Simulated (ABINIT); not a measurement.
# A GW chain in ABINIT: SnS2 (Berndtite-2T), part 2 of 3

How does a plane-wave GW calculation on SnS2 (Berndtite-2T) run from the first input to the gap?

ABINIT 10.8.3; LDA and many-body steps on it, plane waves. Known limits of the many-body steps: not at the basis limit; no spin-orbit coupling; coarse k mesh.

So far. Step 2 (Ground state): The gap is indirect, with the least direct gap 0.44 eV higher.

The database entry behind the starting cell differs from later determinations by our own check (c about 0.5 % short), so it need not match the best structure at ambient conditions.

## Step 3: Bands along the symmetry lines

Level of this step: DFT, LDA, plane waves, norm-conserving pseudopotentials (ABINIT).

The cheap functional maps the bands first; the places of the edges decide which points the dearer methods must see.

Contents of run.abi:

```
acell 3*1.0 Angstrom
rprim 
  3.639000000016 -0.000000000004 0.000000000000
  -1.819500000005 3.151466444388 0.000000000000
  0.000000000000 0.000000000000 5.868000000000
ntypat 2
znucl 50 16
natom 3
typat 1 2 2
xred 
  0.000000000000 0.000000000000 0.000000000000
  0.333333333333 0.666666666667 0.250000000000
  0.666666666667 0.333333333333 0.750000000000
pp_dirpath "pseudos"
pseudos "Sn.upf, S.upf"
ecut 38
iscf -2
irdden 1
kptopt 0
nkpt 75
kpt 
  0.00000000 0.00000000 0.00000000
  0.06250000 0.00000000 0.00000000
  0.12500000 0.00000000 0.00000000
  0.18750000 0.00000000 0.00000000
  0.25000000 0.00000000 0.00000000
  0.31250000 0.00000000 0.00000000
  0.37500000 0.00000000 0.00000000
  0.43750000 0.00000000 0.00000000
  0.50000000 0.00000000 0.00000000
  0.47916667 0.04166667 0.00000000
  0.45833333 0.08333333 0.00000000
  0.43750000 0.12500000 0.00000000
  0.41666666 0.16666666 0.00000000
  0.39583333 0.20833333 0.00000000
  0.37500000 0.25000000 0.00000000
  0.35416666 0.29166666 0.00000000
  0.33333333 0.33333333 0.00000000
  0.29166666 0.29166666 0.00000000
  0.25000000 0.25000000 0.00000000
  0.20833333 0.20833333 0.00000000
  0.16666666 0.16666666 0.00000000
  0.12500000 0.12500000 0.00000000
  0.08333333 0.08333333 0.00000000
  0.04166667 0.04166667 0.00000000
  0.00000000 0.00000000 0.00000000
  0.00000000 0.00000000 0.06250000
  0.00000000 0.00000000 0.12500000
  0.00000000 0.00000000 0.18750000
  0.00000000 0.00000000 0.25000000
  0.00000000 0.00000000 0.31250000
  0.00000000 0.00000000 0.37500000
  0.00000000 0.00000000 0.43750000
  0.00000000 0.00000000 0.50000000
  0.06250000 0.00000000 0.50000000
  0.12500000 0.00000000 0.50000000
  0.18750000 0.00000000 0.50000000
  0.25000000 0.00000000 0.50000000
  0.31250000 0.00000000 0.50000000
  0.37500000 0.00000000 0.50000000
  0.43750000 0.00000000 0.50000000
  0.50000000 0.00000000 0.50000000
  0.47916667 0.04166667 0.50000000
  0.45833333 0.08333333 0.50000000
  0.43750000 0.12500000 0.50000000
  0.41666666 0.16666666 0.50000000
  0.39583333 0.20833333 0.50000000
  0.37500000 0.25000000 0.50000000
  0.35416666 0.29166666 0.50000000
  0.33333333 0.33333333 0.50000000
  0.29166666 0.29166666 0.50000000
  0.25000000 0.25000000 0.50000000
  0.20833333 0.20833333 0.50000000
  0.16666666 0.16666666 0.50000000
  0.12500000 0.12500000 0.50000000
  0.08333333 0.08333333 0.50000000
  0.04166667 0.04166667 0.50000000
  0.00000000 0.00000000 0.50000000
  0.50000000 0.00000000 0.50000000
  0.50000000 0.00000000 0.43750000
  0.50000000 0.00000000 0.37500000
  0.50000000 0.00000000 0.31250000
  0.50000000 0.00000000 0.25000000
  0.50000000 0.00000000 0.18750000
  0.50000000 0.00000000 0.12500000
  0.50000000 0.00000000 0.06250000
  0.50000000 0.00000000 0.00000000
  0.33333333 0.33333333 0.50000000
  0.33333333 0.33333333 0.43750000
  0.33333333 0.33333333 0.37500000
  0.33333333 0.33333333 0.31250000
  0.33333333 0.33333333 0.25000000
  0.33333333 0.33333333 0.18750000
  0.33333333 0.33333333 0.12500000
  0.33333333 0.33333333 0.06250000
  0.33333333 0.33333333 0.00000000
istwfk *1
nband 27
nbdbuf 5
tolwfr 1e-07
nstep 50
prtwf 0
prtvol 0
indata_prefix "in"
outdata_prefix "out"
tmpdata_prefix "tmp"
```

Run with:

```sh
OMP_NUM_THREADS=1 mpirun -n 8 abinit run.abi > log
```

Numbers of over 12 decimals in the logs are rounded to 6 here.

What it wrote:

```text
.Version 10.8.3 of ABINIT. v10.8.2 released Aug 2026.

 Symmetries : space group P-3 m 1 (#164); Bravais hP (primitive hexag.)
[... echo of the input left out ...]
== DATASET  1 ==================================================================
-   mpi_nproc: 8, omp_nthreads: 1 (-1 if OMP is not activated)

--- !DatasetInfo
iteration_state: {dtset: 1, }
dimensions: {natom: 3, nkpt: 75, mband: 27, nsppol: 1, nspinor: 1, nspden: 1, mpw: 5155, }
cutoff_energies: {ecut:  38.0, pawecutdg:  -1.0, }
electrons: {nelect:   3.40000000E+01, charge:   0.00000000E+00, occopt:   1.00000000E+00, tsmear:   1.00000000E-02, }

 Real(R)+Recip(G) space primitive vectors, cartesian coordinates (Bohr,Bohr^-1):
 R(1)=  6.8767134  0.0000000  0.0000000  G(1)=  0.1454183  0.0839573  0.0000000
 R(2)= -3.4383567  5.9554085  0.0000000  G(2)=  0.0000000  0.1679146  0.0000000
 R(3)=  0.0000000  0.0000000 11.0889129  G(3)=  0.0000000  0.0000000  0.0901802
 Unit cell volume ucvol=  4.5413131E+02 bohr^3
 Angles (23,13,12)=  9.00000000E+01  9.00000000E+01  1.20000000E+02 degrees

 getcut: wavevector=  0.0000  0.0000  0.0000  ngfft=  40  40  64
         ecut(hartree)=     38.000   => boxcut(ratio)=   2.07986

--- Pseudopotential description ------------------------------------------------
- Sn Generated using ONCVPSP code by D. R. Hamann
- 50.00000  22.00000  180309                  znucl, zion, pspdat
12 -1012 2 -1 1608                            pspcod,pspxc,lmax,lloc,mmax
     nproj     2     2     2
  pspatm : epsatm=   27.51067946
         --- l  ekb(1:nproj) -->
             0    9.730369   -0.593632
             1    3.965824   -0.290188
             2   -2.469055   -0.630375
 pspatm: atomic psp has been read  and splines computed

- S Generated using ONCVPSP code by D. R. Hamann
- 16.00000   6.00000  180309                  znucl, zion, pspdat
12 -1012 2 -1 1132                            pspcod,pspxc,lmax,lloc,mmax
     nproj     2     2     2
  pspatm : epsatm=    8.64647033
         --- l  ekb(1:nproj) -->
[...]
pspatm: atomic psp has been read  and splines computed

--------------------------------------------------------------------------------

================================================================================
 prteigrs : about to open file out_EIG
 Non-SCF case, kpt    1 (  0.00000  0.00000  0.00000), residuals and eigenvalues=
  4.48E-08  1.80E-08  2.70E-08  1.45E-08  4.75E-08  4.95E-08  1.49E-08  2.41E-08
  6.52E-08  5.47E-08  9.12E-08  3.23E-08  4.39E-08  6.50E-08  3.55E-08  7.65E-08
  6.83E-08  8.00E-08  4.02E-08  5.57E-08  7.01E-08  7.54E-08  5.21E-08  2.14E-06
[...]
-4.5529E+00 -2.9325E+00 -2.9325E+00 -2.9323E+00 -5.9677E-01 -5.9677E-01
 -5.9483E-01 -5.9384E-01 -5.9384E-01 -3.3940E-01 -2.6043E-01 -4.0637E-02
  1.4707E-01  1.4707E-01  1.5794E-01  1.5794E-01  1.7195E-01  2.3508E-01
[...]
Non-SCF case, kpt    2 (  0.06250  0.00000  0.00000), residuals and eigenvalues=
[...]
Non-SCF case, kpt    3 (  0.12500  0.00000  0.00000), residuals and eigenvalues=
[...]
Non-SCF case, kpt   74 (  0.33333  0.33333  0.06250), residuals and eigenvalues=
[...]
Non-SCF case, kpt   75 (  0.33333  0.33333  0.00000), residuals and eigenvalues=
[...]
3.7806E-02  3.7806E-02  5.0268E-02  1.1749E-01  1.1749E-01  2.3981E-01
  4.2384E-01  4.2384E-01  4.5108E-01  4.5275E-01  4.9310E-01  4.9310E-01
[...]
--- !ResultsGS
iteration_state: {dtset: 1, }
comment   : Summary of ground state results
lattice_vectors:
- [  6.8767134,  -0.0000000,   0.0000000, ]
- [ -3.4383567,   5.9554085,   0.0000000, ]
- [  0.0000000,   0.0000000,  11.0889129, ]
lattice_lengths: [   6.87671,    6.87671,   11.08891, ]
lattice_angles: [ 90.000,  90.000, 120.000, ] # degrees, (23, 13, 12)
lattice_volume:   4.5413131E+02
convergence: {deltae:  0.000E+00, res2:  0.000E+00, residm:  9.941E-08, diffor:  0.000E+00, }
etotal    :  -2.43644798E+02
entropy   :   0.00000000E+00
fermie    :   1.71947072E-01
cartesian_stress_tensor: null
pressure_GPa: null
xred      :
- [  0.0000E+00,   0.0000E+00,   0.0000E+00, Sn]
- [  3.3333E-01,   6.6667E-01,   2.5000E-01,  S]
- [  6.6667E-01,   3.3333E-01,   7.5000E-01,  S]
cartesian_forces: null
force_length_stats: {min: null, max: null, mean: null, }

 Integrated electronic density in atomic spheres:
 ------------------------------------------------
 Atom  Sphere_radius  Integrated_density
[...]
================================================================================

 ----iterations are completed or convergence reached----

 Mean square residual over all n,k,spin=   45.031E-09; max=  99.407E-09
 reduced coordinates (array xred) for    3 atoms
[...]
cartesian coordinates (angstrom) at end:
    1      0.000000     0.000000     0.000000
    2      2e-12     2.100978     1.467000
    3      1.819500     1.050489     4.401000
 length scales=  1.889726125908  1.889726125908  1.889726125908 bohr
              =  1.000000000000  1.000000000000  1.000000000000 angstroms
 prteigrs : about to open file out_EIG
 Eigenvalues (hartree) for nkpt=  75  k points:
 kpt#   1, nband= 27, wtk=  1.00000, kpt=  0.0000  0.0000  0.0000 (reduced coord)
[...]
kpt#   2, nband= 27, wtk=  1.00000, kpt=  0.0625  0.0000  0.0000 (reduced coord)
[...]
kpt#   3, nband= 27, wtk=  1.00000, kpt=  0.1250  0.0000  0.0000 (reduced coord)
[...]
kpt#  74, nband= 27, wtk=  1.00000, kpt=  0.3333  0.3333  0.0625 (reduced coord)
[...]
0.62289    0.62631    0.65047
 kpt#  75, nband= 27, wtk=  1.00000, kpt=  0.3333  0.3333  0.0000 (reduced coord)
[...]
-0.59278   -0.24436   -0.24436   -0.09990    0.03781    0.03781    0.05027    0.11749
   0.11749    0.23981    0.42384    0.42384    0.45108    0.45275    0.49310    0.49310
   0.62333    0.62360    0.64311

== END DATASET(S) ==============================================================
================================================================================

 -outvars: echo values of variables after computation  --------
            nband          27
             nkpt          75
          spgroup         164
 [... the other variables as echoed above ...]

 Calculation completed.
```

Run time: 18 s. Hardware: 8 MPI ranks of Arm Neoverse V2, shared host; peak memory 0.67 GiB.

Numbers from this step:

* gap: 1.228 eV
* k of the valence top: 0.0417, 0.0417, 0
* k of the conduction bottom: 0.5, 0, 0.3125
* least direct gap: 1.718 eV

The gap is 1.228 eV, −0.048 eV from the run before at this level.

Electronic bands along the path, in eV, zero at the top of the highest filled band:

```tsv
point	band 14	band 15	band 16	band 17	band 18	band 19	band 20	band 21
Γ	-0.69	-0.39	-0.39	-0.01	1.71	3.43	5.26	5.26
M	-2.84	-2.64	-1.12	-0.32	1.55	4.25	5.73	5.95
K	-3.66	-3.32	-1.49	-1.49	1.84	6.84	6.84	7.59
Γ	-0.69	-0.39	-0.39	-0.01	1.71	3.43	5.26	5.26
A	-0.77	-0.77	-0.25	-0.25	2.94	3.51	4.99	4.99
L	-2.47	-1.87	-0.79	-0.69	1.31	4.47	5.31	6.22
H	-4.20	-3.72	-0.37	-0.37	2.93	5.16	5.16	6.88
A	-0.77	-0.77	-0.25	-0.25	2.94	3.51	4.99	4.99
jump to L	-2.47	-1.87	-0.79	-0.69	1.31	4.47	5.31	6.22
M	-2.84	-2.64	-1.12	-0.32	1.55	4.25	5.73	5.95
jump to H	-4.20	-3.72	-0.37	-0.37	2.93	5.16	5.16	6.88
K	-3.66	-3.32	-1.49	-1.49	1.84	6.84	6.84	7.59
```

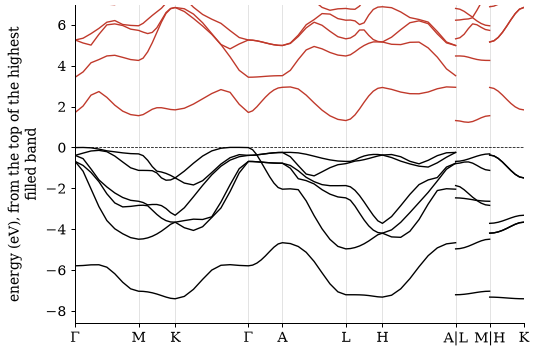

Electronic bands along the path; lines of filled and empty bands in two colours.

## Step 4: Empty states on the mesh, 3×3×2 mesh, 819 bands

The sums over transitions need many empty states on a uniform mesh; this step solves for them.

Contents of run.abi:

```
acell 3*1.0 Angstrom
rprim 
  3.639000000016 -0.000000000004 0.000000000000
  -1.819500000005 3.151466444388 0.000000000000
  0.000000000000 0.000000000000 5.868000000000
ntypat 2
znucl 50 16
natom 3
typat 1 2 2
xred 
  0.000000000000 0.000000000000 0.000000000000
  0.333333333333 0.666666666667 0.250000000000
  0.666666666667 0.333333333333 0.750000000000
pp_dirpath "pseudos"
pseudos "Sn.upf, S.upf"
ecut 38
ngkpt 3 3 2
nshiftk 1
shiftk 0 0 0
kptopt 1
chksymbreak 0
irdden 1
istwfk *1
nband 819
prtvol 0
optdriver 6
gwr_task "HDIAGO"
paral_kgb 0
occopt 1
indata_prefix "in"
outdata_prefix "out"
tmpdata_prefix "tmp"
```

What it wrote:

```text
[banner, memory and clock lines left out]
.Version 10.8.3 of ABINIT. v10.8.2 released Aug 2026.

 Symmetries : space group P-3 m 1 (#164); Bravais hP (primitive hexag.)
[... echo of the input left out ...]
== DATASET  1 ==================================================================
-   mpi_nproc: 8, omp_nthreads: 1 (-1 if OMP is not activated)

--- !DatasetInfo
iteration_state: {dtset: 1, }
dimensions: {natom: 3, nkpt: 6, mband: 819, nsppol: 1, nspinor: 1, nspden: 1, mpw: 5155, }
cutoff_energies: {ecut:  38.0, pawecutdg:  -1.0, }
electrons: {nelect:   3.40000000E+01, charge:   0.00000000E+00, occopt:   1.00000000E+00, tsmear:   1.00000000E-02, }

.Using double precision arithmetic; gwpc =  8

- Reading GS density from: in_DEN

--- Pseudopotential description ------------------------------------------------
- Sn Generated using ONCVPSP code by D. R. Hamann
- 50.00000  22.00000  180309                  znucl, zion, pspdat
12 -1012 2 -1 1608                            pspcod,pspxc,lmax,lloc,mmax
     nproj     2     2     2
  pspatm : epsatm=   27.51067946
         --- l  ekb(1:nproj) -->
             0    9.730369   -0.593632
             1    3.965824   -0.290188
             2   -2.469055   -0.630375
 pspatm: atomic psp has been read  and splines computed

- S Generated using ONCVPSP code by D. R. Hamann
- 16.00000   6.00000  180309                  znucl, zion, pspdat
12 -1012 2 -1 1132                            pspcod,pspxc,lmax,lloc,mmax
     nproj     2     2     2
  pspatm : epsatm=    8.64647033
         --- l  ekb(1:nproj) -->
             0    6.829465    0.577472
             1    3.264508    0.889325
             2   -2.858321   -0.603195
 pspatm: atomic psp has been read  and splines computed

   1.52332308E+03                                ecore*ucvol(ha*bohr**3)

 Total charge density [el/Bohr^3]
)     Maximum=    3.3195E+00  at reduced coord.    0.9500    0.9000    0.9844
)     Minimum=    1.5040E-03  at reduced coord.    0.0000    0.0000    0.5000
   Integrated=    3.4000E+01

 === KS gaps after direct diagonalization ===
 Direct band gap semiconductor
 Fundamental gap:     1.718 (eV)
   VBM:     4.679 (eV) at k: [ 0.0000E+00,  0.0000E+00,  0.0000E+00]
   CBM:     6.397 (eV) at k: [ 0.0000E+00,  0.0000E+00,  0.0000E+00]
 Direct gap:         1.718 (eV) at k: [ 0.0000E+00,  0.0000E+00,  0.0000E+00]

== END DATASET(S) ==============================================================

 -outvars: echo values of variables after computation  --------
           etotal      0.0000000000E+00
            nband         819
             nkpt           6
          spgroup         164
 [... the other variables as echoed above ...]

 Calculation completed.
```

Run time: 88 s. Hardware: 8 MPI ranks; peak memory 11 GiB; 12 min of CPU time.

Numbers from this step:

```
gap                                                           : 1.718 eV
k of the valence top                                          : 0, 0, 0
k of the conduction bottom                                    : 0, 0, 0
least direct gap                                              : 1.718 eV
k points computed                                             : 6
lowest point of the top converged band, above the valence top : 287.0185 eV
```

On this mesh the gap is 1.718 eV. The earlier step found 1.276 eV, so this mesh misses an edge.

## Step 5: Screening, 3×3×2 mesh, 811 bands, screening to 375.5 eV

The RPA dielectric matrix is built and inverted for each q.

This step: RPA screening on LDA, plane waves, norm-conserving pseudopotentials.

Changes to run.abi since step 4:

```diff
@@ -21,10 +21,11 @@
 chksymbreak 0
-irdden 1
 istwfk *1
-nband 819
-prtvol 0
-optdriver 6
-gwr_task "HDIAGO"
-paral_kgb 0
 occopt 1
+irdwfk 1
+optdriver 3
+nband 811
+ecuteps 13.8
+inclvkb 2
+awtr 1
+symchi 1
 indata_prefix "in"
```

What it wrote:

```text
.Version 10.8.3 of ABINIT. v10.8.2 released Aug 2026.

 Symmetries : space group P-3 m 1 (#164); Bravais hP (primitive hexag.)
[... echo of the input left out ...]
== DATASET  1 ==================================================================
-   mpi_nproc: 8, omp_nthreads: 1 (-1 if OMP is not activated)

--- !DatasetInfo
iteration_state: {dtset: 1, }
dimensions: {natom: 3, nkpt: 6, mband: 811, nsppol: 1, nspinor: 1, nspden: 1, mpw: 5155, }
cutoff_energies: {ecut:  38.0, pawecutdg:  -1.0, }
electrons: {nelect:   3.40000000E+01, charge:   0.00000000E+00, occopt:   1.00000000E+00, tsmear:   1.00000000E-02, }

 SCREENING: Calculation of the susceptibility and dielectric matrices

 Based on a program developped by R.W. Godby, V. Olevano, G. Onida, and L. Reining.
 Incorporated in ABINIT by V. Olevano, G.-M. Rignanese, and M. Torrent.
.Using double precision arithmetic ; gwpc =  8

[... cell and pseudopotentials left out ...]
--------------------------------------------------------------------------------

 ==== K-mesh for the wavefunctions ====
 Number of points in the irreducible wedge :     6
[... list of points left out ...]
 Together with 12 symmetry operations and time-reversal symmetry
 yields    18 points in the full Brillouin Zone.

 ==== Q-mesh for the screening function ====
 Number of points in the irreducible wedge :     6
[... list of points left out ...]
 Together with 12 symmetry operations and time-reversal symmetry
 yields    18 points in the full Brillouin Zone.

 setmesh: FFT mesh size selected  =    27x   27x   50
          total number of points  =        36450

 vcoul_init : cutoff-mode = AUXILIARY_FUNCTION
 q-points for optical limit:   1
     1)      0.000010    0.000020    0.000030

- screening: taking advantage of time-reversal symmetry
- Maximum band index for partially occupied states nbvw = 17
- Remaining bands to be divided among processors   nbcw = 794
- Number of bands treated by each node ~99

 Number of electrons calculated from density =   34.0000; Expected =   34.0000
 average of density, n =  0.074868
 r_s =    1.4719
 omega_plasma =   26.3939 [eV]

 calculating chi0 at frequencies [eV] :
  1    0.000000E+00    0.000000E+00
  2    0.000000E+00    2.639395E+01

--------------------------------------------------------------------------------
  q-point number  1        q = ( 0.000000, 0.000000, 0.000000) [r.l.u.]
--------------------------------------------------------------------------------
[... chi0 elements left out ...]
 For q-point:  0.000010 0.000020 0.000030
  dielectric constant =  12.7658
  dielectric constant without local fields =  14.7490

  Average fulfillment of the sum rule on Im[epsilon] for q-point    1 :     96.51  [%]
[... wings left out ...]
  q-point number  2        q = ( 0.333333, 0.000000, 0.000000) [r.l.u.]
--------------------------------------------------------------------------------
[... chi0 elements left out ...]
  Average fulfillment of the sum rule on Im[epsilon] for q-point    2 :     97.46  [%]

 [... 4 further q-points ...]
```

Elapsed: 5.8 min, on 8 MPI ranks; peak memory 4.8 GiB.

This step gave:

```yaml
eps_infinity_with_local_fields_on_this_mesh_along_the_program_s_q_direction: 12.77
the_same_without_local_fields: 14.75
plasma_frequency: 26.39 eV
plane_waves_in_the_screening_matrix: 1099
```

Local fields lower ε∞ by 13 %. On a Γ-centred mesh this coarse the value itself is usually too large, while a short band sum pulls it down.

(Part 2 of 3 ends here.)

[Paths, hosts, dates, memory and timing lines, banners, echoed tables and standing remarks are left out of the program output.]

[Logs are printed without paths, hosts, clocks, repeated set-up lines and the standing remarks that a program may print on its own settings, such as how far it seeks lower states.]

[Runs of the session that timed out or met a known fault of the program may be left out.]

[Hosts, paths, dates, database ids (printed as entryN), source tags and the programs' standing remarks are cut or masked in the printed files.]

[G0W0 gaps are taken among the corrected bands and points alone; a level outside them can change the order at an edge.]

[Where the unnamed code stands beside ABINIT at settings called matched, ABINIT's density can come from a denser mesh and the files from another edition; pairs whose starting gaps differed by over 0.03 eV were left out, so agreement reads better than it is.]
